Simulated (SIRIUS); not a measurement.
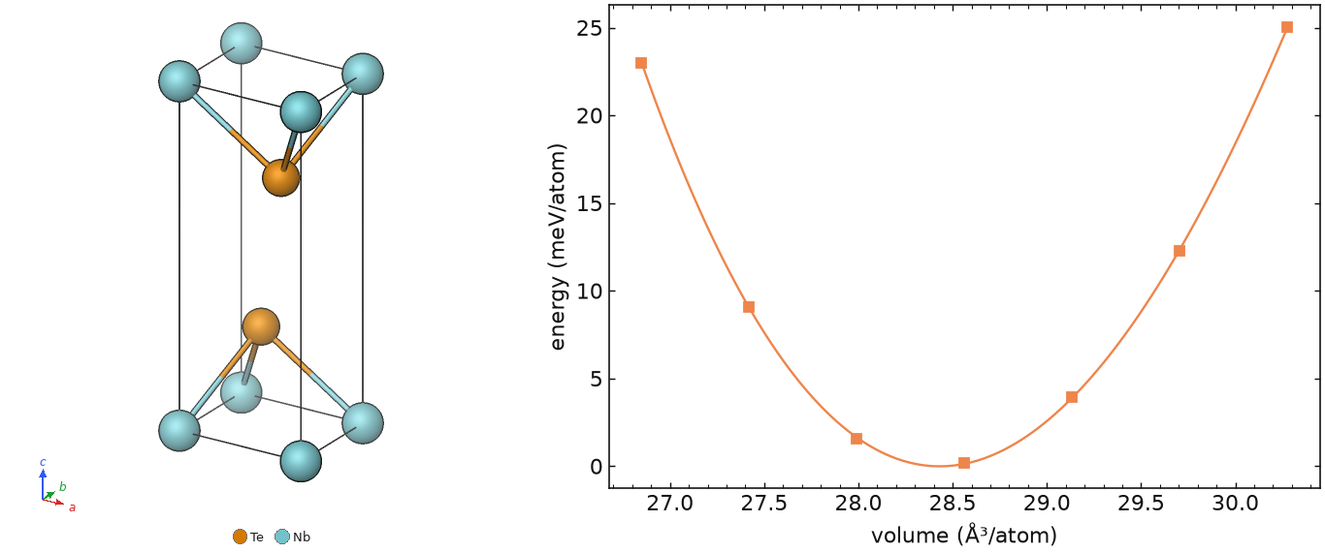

The plot gives the computed energy against volume for NbTe₂, space group P-3m1 (No. 164). The conventional cell is drawn beside the plot.

Cell as given: a = 3.720 Å, b = 3.720 Å, c = 7.148 Å, α = 90.00°, β = 90.00°, γ = 120.00°; 3 atoms.

Computed with SIRIUS 7.12.0: all-electron LAPW DFT, no spin polarisation; energies at scaled volumes of the given cell, shape and fractions fixed, counted from the fit's minimum, third-order Birch-Murnaghan fit. Level: PBE.

- k mesh: 8×8×4
- occupations: Fermi–Dirac
- smearing width: 0.05 eV
- potentials: all electron FP LAPW
- program settings: basis apw+lo standard, gk cutoff 3.46 1/bohr, pw cutoff 20 1/bohr

**Give the fitted equation-of-state parameters.**

A third-order Birch–Murnaghan fit gives V0 = 28.43 Å³/atom, B0 = 75.3 GPa and B′ = 4.6.

Keep in mind: shape and atomic fractions are frozen while scaling, which makes layered, chain and framework solids too stiff.

Time and hardware: the PBE equation of state behind this (3 atoms in its input) needed 22 min on one thread of Arm Neoverse V1. The host was shared, so the time is rough.
